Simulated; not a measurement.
## How GaCuSe2 absorbs and reflects light

What colour and refractive index does GaCuSe2 have at this level of theory?

Main program and level: unnamed code; DFT, PBE, plane-wave PAW, default files, scalar-relativistic, independent-particle optical response without local fields.

**Measured values to reproduce.**

“Growth and anisotropy of transport properties of CuGaSe2 single crystals” (2018, pmc:6251020) reports for CuGaSe2, tetragonal chalcopyrite, by temperature-dependent electrical conductivity (n-type Bridgman-grown single crystal): band gap (thermal gap from intrinsic conductivity perpendicular to c, 380-530 K) 1.72 eV [thermal activation gap from slope of log conductivity over 380-530 K, not an optical gap …].

This is a report of a sequence of runs, with most program output left out.

## Step 1: The structure

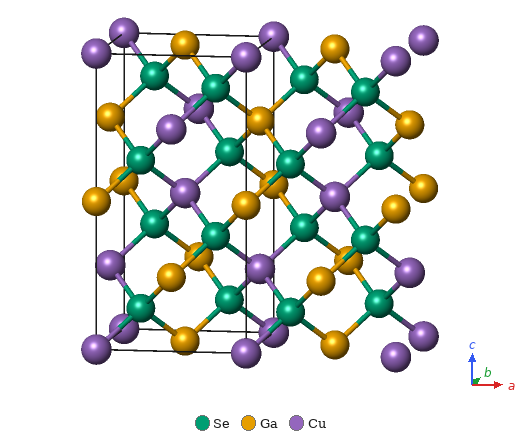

The starting structure, seen slightly off an axis (selenium teal, gallium orange, copper purple). 2×1×1 cells are drawn. This picture shows the conventional cell, with its axes. Bonds to atoms that aren't drawn are left out. Some periodic images of atoms are drawn too.

## Step 2: Ground state and bands

The self-consistent density comes first; it also tells whether there is a gap, which decides the occupations and the need for a Drude term.

This step: DFT, PBE, plane-wave PAW, default files, scalar-relativistic, ground state.

input.yaml

```yaml
crystal:
  lattice:
    - [-2.80955, 2.80955, 5.513]
    - [2.80955, -2.80955, 5.513]
    - [2.80955, 2.80955, -5.513]
  atoms:
    - { symbol: Se, position: [0.12562, 0.625, 0.00062] }
    - { symbol: Se, position: [0.875, 0.87438, 0.49938] }
    - { symbol: Se, position: [0.62438, 0.125, 0.99938] }
    - { symbol: Se, position: [0.375, 0.37562, 0.50062] }
    - { symbol: Ga, position: [0.25, 0.75, 0.5] }
    - { symbol: Ga, position: [0.5, 0.5, 0.0] }
    - { symbol: Cu, position: [0.75, 0.25, 0.5] }
    - { symbol: Cu, position: [0.0, 0.0, 0.0] }
kpoints:
  mp_grid: { grid: [6, 6, 6] }
  band_path:
    path:
      - [[0.0, 0.0, 0.0], [0.0, 0.0, 0.5], [-0.12985765, 0.12985765, 0.5], [-0.31492883, 0.31492883, 0.31492883], [0.0, 0.0, 0.0], [0.5, 0.5, -0.5], [0.31492883, 0.68507117, -0.31492883], [0.0, 0.5, 0.0], [0.25, 0.25, 0.25], [0.5, 0.5, -0.12985765], [0.5, 0.5, -0.5]]
      - [[0.0, 0.0, 0.5], [0.25, 0.25, 0.25]]
    npoints: 5
scf:
  occupations: { method: fermi_dirac, width: 0.05 }
  n_extra_bands: 12
hamiltonian:
  xc: pbe
  pseudopotentials: { kind: paw }
output:
  forces: true
  stress: true
  populations: true
  write_bands: true
  write_density: true
  write_potential: true
  elf: true
  volumetric_format: npy
```

Run with:

```
dft run input.yaml --threads 4 --pin off --max-ram 8192MiB --backend cpu --events-out ev --progress --plain --runs-dir out
```

Elapsed: 14 s, on 4 threads of Intel Xeon Platinum 8488C (Sapphire Rapids), shared host; peak memory 1.1 GiB; 51 s of CPU time.

This step gave:

| Property | Result |
| --- | --- |
| free energy | -42696.4393 eV |
| Fermi energy | 8.962 eV |
| gap by band count | 0.2351 eV |
| electrons | 128 |
| symmetry operations | 8 |
| pressure | 2.843 GPa |
| volume | 174.1 Å³ |
| gap on the path | 0.2351 eV |
| least direct gap on the path | 0.2351 eV |

There is a gap, 0.24 eV on the path, so no carriers' term is needed. The cell is left with a pressure of 2.8 GPa and forces up to 0.39 eV/Å, as it stands unrelaxed at this level.

The electronic bands at the labelled points (eV, zero at the Fermi level; v1 is the highest filled band, c1 the lowest empty one):

```csv
point,v4,v3,v2,v1,c1,c2,c3,c4
Γ,-1.67,-0.27,-0.27,-0.14,0.10,1.77,2.14,3.85
X,-0.96,-0.96,-0.64,-0.64,1.05,1.05,3.19,3.19
Y,-0.99,-0.99,-0.83,-0.83,1.33,1.33,3.71,3.71
S,-1.55,-1.33,-0.88,-0.69,1.84,2.28,2.38,3.32
Γ,-1.67,-0.27,-0.27,-0.14,0.10,1.77,2.14,3.85
Z,-1.36,-1.36,-1.05,-1.05,1.74,1.74,1.83,1.83
S1,-1.55,-1.33,-0.88,-0.69,1.84,2.28,2.38,3.32
N,-1.48,-1.36,-1.24,-0.69,2.06,2.45,3.10,4.00
P,-0.99,-0.99,-0.81,-0.81,1.50,1.50,2.91,2.91
Y1,-0.99,-0.99,-0.83,-0.83,1.33,1.33,3.71,3.71
Z,-1.36,-1.36,-1.05,-1.05,1.74,1.74,1.83,1.83
jump to X,-0.96,-0.96,-0.64,-0.64,1.05,1.05,3.19,3.19
P,-0.99,-0.99,-0.81,-0.81,1.50,1.50,2.91,2.91
```

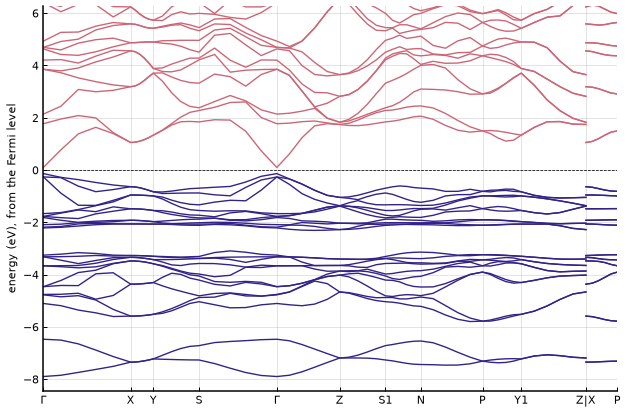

Electronic bands along the path; lines of filled and empty bands in two colours.

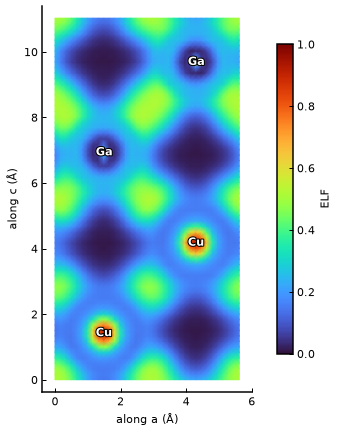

ELF in the ac plane of the conventional cell at fractional y = 0.000, with atoms of Ga and Cu within 0.2 Å of it. It is the smooth field of the valence electrons, not physical close to the nuclei. The map starts off the cell's origin, so that atoms lie inside it.

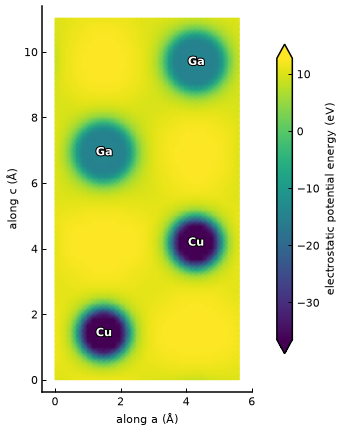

Electrostatic potential energy in the ac plane of the conventional cell at fractional y = 0.000, with atoms of Ga and Cu within 0.2 Å of it. With pseudopotentials it is smooth inside the atoms' cores, unlike the true potential. The map starts off the cell's origin, so that atoms lie inside it.

## Step 3: Spectrum

With the density converged, the vertical transitions are summed over the zone.

This step: DFT, PBE, plane-wave PAW, default files, scalar-relativistic, independent-particle optical response without local fields.

input.yaml, the sections that differ from step 2:

```yaml
kpoints:
  mp_grid: { grid: [6, 6, 6] }
scf:
  occupations: { method: gaussian, width: 0.02 }
output:
  optics:
    e_range: [0, 14]
    de: 0.05
    sigma: 0.15
    nscf_kmesh: { grid: [6, 6, 6] }
    bands: { spectra_wanted_up_to: 14 }
# crystal, hamiltonian: as in step 2
```

Elapsed: 5.6 min, on 4 threads; peak memory 2.7 GiB; 15 min of CPU time.

Numbers from this step:

| Item | Value |
| --- | --- |
| electronic dielectric constant ε∞, mean over x, y and z (by symmetry where fewer were run) | 12.17 |
| absorption onset, first axis (α over 10⁴ cm⁻¹, or the direct gap if that lies higher) | 0.5002 eV |
| main peak of Im epsilon, first axis | 4.726 eV |
| photocurrent from vertical transitions in a film 500 nm thick on a perfect mirror (two passes), AM1.5G, no front reflection, all carriers collected | 64.41 mA/cm² |
| least direct gap on the mesh | 0.2346 eV |
| bands summed | 122 |
| spectra valid up to | 21.35 eV |
| program's estimate of the k-sum error in Im epsilon | 0.06 % |
| electrons in the f-sum | 39.79 |

The Im ε has structure finer than the step of the table below, so its rows give means over 1 eV, whole bins alone (the curve runs from 0 to 14 eV). Peaks (eV: height): E ∥ x or y 2.0: 9.98, 3.9: 9.46, 4.8: 10.3, 5.8: 10.1, 6.6: 10.1; E ∥ z 1.9: 9.03, 3.9: 9.12, 4.9: 9.23, 5.8: 12.9.

Im ε against photon energy; means over each step:

```csv
photon energy (eV),E ∥ x or y,E ∥ z
1,2.29,2.33
2,7.34,6.79
3,5.91,6.59
4,8.36,7.50
5,9.42,8.54
6,9.32,10.5
7,8.03,6.92
8,5.12,5.19
9,3.57,3.68
10,2.34,2.57
11,1.41,1.58
12,1.14,1.12
13,0.840,0.907
```

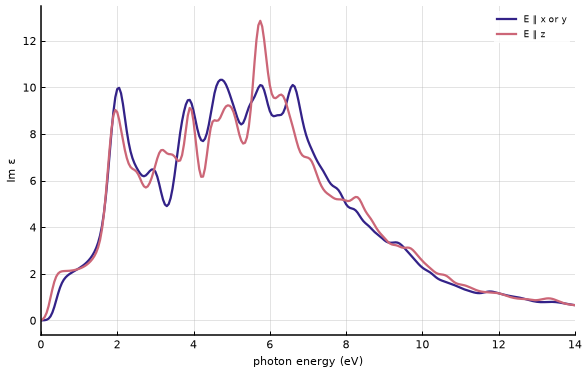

Im ε, plotted against photon energy.

The Re ε by photon energy:

```csv
photon energy (eV),E ∥ x or y,E ∥ z
0,12.0,12.6
1,12.1,11.6
2,11.2,9.95
3,7.07,8.62
4,6.01,4.98
5,3.26,4.21
6,1.02,-0.0469
7,-2.26,-1.61
8,-2.49,-1.49
9,-2.24,-2.28
10,-2.21,-2.16
11,-1.51,-1.54
12,-0.994,-1.03
13,-0.661,-0.586
14,-0.380,-0.426
```

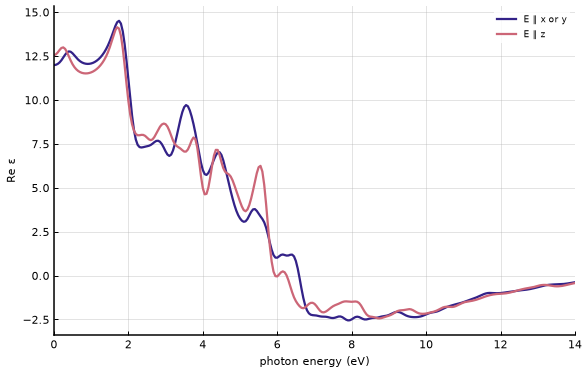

Re ε, plotted against photon energy.

The refractive index n and extinction k by photon energy:

```csv
photon energy (eV),"n, E ∥ x or y","k, E ∥ x or y","n, E ∥ z","k, E ∥ z"
0,3.46,0,3.54,0
1,3.49,0.321,3.42,0.324
2,3.61,1.37,3.41,1.31
3,2.88,1.11,3.12,1.07
4,2.90,1.55,2.73,1.57
5,2.57,1.84,2.67,1.71
6,2.24,2.00,2.24,2.25
7,1.70,2.27,1.67,2.09
8,1.24,2.01,1.39,1.85
9,0.966,1.78,0.983,1.80
10,0.690,1.64,0.770,1.66
11,0.522,1.34,0.566,1.36
12,0.518,1.12,0.510,1.14
13,0.433,0.921,0.481,0.904
14,0.434,0.754,0.420,0.776
```

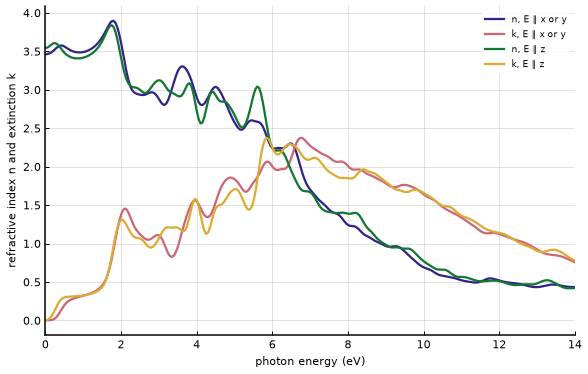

Refractive index n and extinction k, plotted against photon energy.

The reflectivity at normal incidence has structure finer than the step of the table below, so its rows give means over 1 eV, whole bins alone (the curve runs from 0 to 14 eV). Peaks (eV: height): E ∥ x or y 1.9: 37.9, 3.9: 35.2, 4.8: 37.1, 10.3: 51.0; E ∥ z 1.9: 36.9, 5.0: 34.9, 5.8: 44.1, 6.6: 44.2, 8.8: 45.6, 10.8: 49.0, 13.7: 38.7.

Reflectivity at normal incidence against photon energy; means over each step:

```csv
photon energy (eV),E ∥ x or y (%),E ∥ z (%)
1,31.6,30.8
2,34.8,33.7
3,29.0,30.4
4,33.4,31.3
5,35.6,33.3
6,38.0,41.7
7,44.7,42.8
8,44.9,40.3
9,45.0,44.5
10,49.7,46.5
11,48.5,47.6
12,41.7,43.6
13,39.2,36.8
```

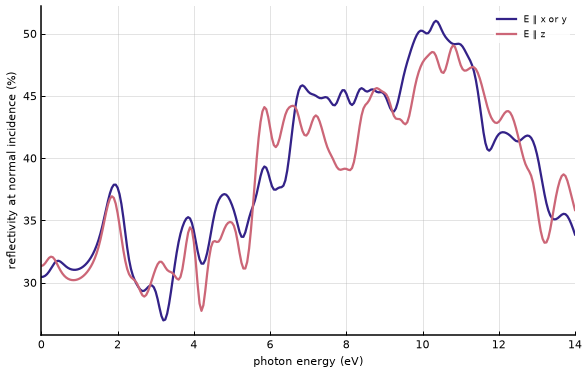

Reflectivity at normal incidence against photon energy.

Values under 1 per cm are given as 1. Table of absorption coefficient by photon energy:

```csv
photon energy (eV),E ∥ x or y (1/cm),E ∥ z (1/cm)
0,1,1
1,32493,32849
2,2.8e5,2.7e5
3,3.4e5,3.2e5
4,6.3e5,6.4e5
5,9.3e5,8.7e5
6,1.2e6,1.4e6
7,1.6e6,1.5e6
8,1.6e6,1.5e6
9,1.6e6,1.6e6
10,1.7e6,1.7e6
11,1.5e6,1.5e6
12,1.4e6,1.4e6
13,1.2e6,1.2e6
14,1.1e6,1.1e6
```

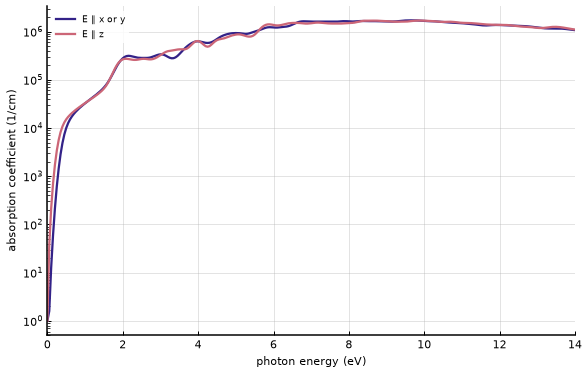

Absorption coefficient, plotted against photon energy.

Optical constants at common wavelengths, from n + ik = √ε:

```csv
wavelength (nm),n xy,k xy,R (%) xy,1/α xy,n z,k z,R (%) z,1/α z
1064,3.52,0.346,31.5,244 nm,3.45,0.340,30.7,249 nm
800,3.72,0.489,33.9,130 nm,3.68,0.469,33.5,136 nm
633,3.71,1.300,37.8,39 nm,3.52,1.281,36.2,39 nm
405,2.83,1.076,28.5,30 nm,3.11,1.124,31.5,29 nm
365,3.10,0.844,29.2,34 nm,2.95,1.209,30.8,24 nm
308,2.87,1.532,33.7,16 nm,2.67,1.530,32.5,16 nm
248,2.58,1.836,36.2,11 nm,2.67,1.707,34.8,12 nm
```

Rows near the edge hang on the gap, which this functional as a rule makes too small, and phonon-assisted absorption is left out.

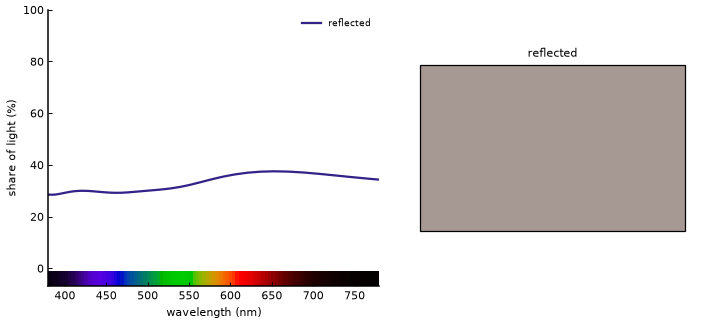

Light reflected across the visible range, with the colour that it makes of daylight (sRGB).

A polished face would reflect 33 % of daylight and look faintly orange (CIE x = 0.332, y = 0.338 under D65).

The f-sum over the summed bands holds 39.8 of the cell's 128 electrons outside the frozen cores, 84 of which lie in bands more than 12 eV below the Fermi level, whose transitions come at higher energies. Up to 14 eV the strength has a mean oscillator energy of 4.7 eV, close to the main peak.

## Step 4: What came out

| Property | Result |
| --- | --- |
| gap on the path | 0.235 eV |
| least direct gap on the path | 0.235 eV |
| electronic dielectric constant ε∞, mean over x, y and z (by symmetry where fewer were run) (independent particles) | 12.2 |
| absorption onset, first axis (α over 10⁴ cm⁻¹, or the direct gap if that lies higher) | 0.500 eV |
| main peak of Im epsilon, first axis | 4.73 eV |
| photocurrent from vertical transitions in a film 500 nm thick on a perfect mirror (two passes), AM1.5G, no front reflection, all carriers collected | 64.4 mA/cm² |

What this shows: At this level (PBE, independent particles) GaCuSe2 has a mean ε∞ = 12.2 and n = 3.49 at 1550 nm (E ∥ x); absorption sets in near 0.5 eV, and Im ε peaks at 4.7 eV (E ∥ x). The gap on the path is direct, 0.24 eV. The absorption coefficient passes 10⁴ cm⁻¹ at 0.50 eV, in the infrared, so it absorbs across the visible. Distinct maxima of Im ε, read by a parabola through the highest points, lie at 2.03 eV (10.0), 4.73 eV (10), 5.76 eV (10) and 6.61 eV (10) for E ∥ x or y. The static values by axis are 11.98 (xy), 12.55 (z). The f-sum over the summed bands holds 39.8 of the cell's 128 electrons outside the frozen cores, 84 of which lie in bands more than 12 eV below the Fermi level, whose transitions come at higher energies. Up to 14 eV the strength has a mean oscillator energy of 4.7 eV, close to the main peak. A polished face would reflect 33 % of daylight and look faintly orange (CIE x = 0.332, y = 0.338 under D65). Excitons and phonon-assisted transitions are missing, and so are local fields; PBE gaps are as a rule too small, which pulls the onset down and ε∞ up. In the base run ε includes the program's bounded estimate of what the bands above those summed add.

Computed beside measured:

| quantity | measured | PBE |
| --- | --- | --- |
| band gap (least gap) (eV) | 1.72 | 0.24 (-1.48 eV) |

Measured values from pmc:6251020 (2018).

Verdict: The band gap is off by -1.48 eV: a clear miss. Local and semilocal functionals usually give gaps below the measured ones. Zero-point and thermal motion shift the measured gap. No cell relaxation is part of this session.

[Logs are printed without paths, hosts, clocks, repeated set-up lines and the standing remarks that a program may print on its own settings, such as how far it seeks lower states.]

[Hosts, paths, dates, database ids (printed as entryN), source tags and the programs' standing remarks are cut or masked in the printed files.]
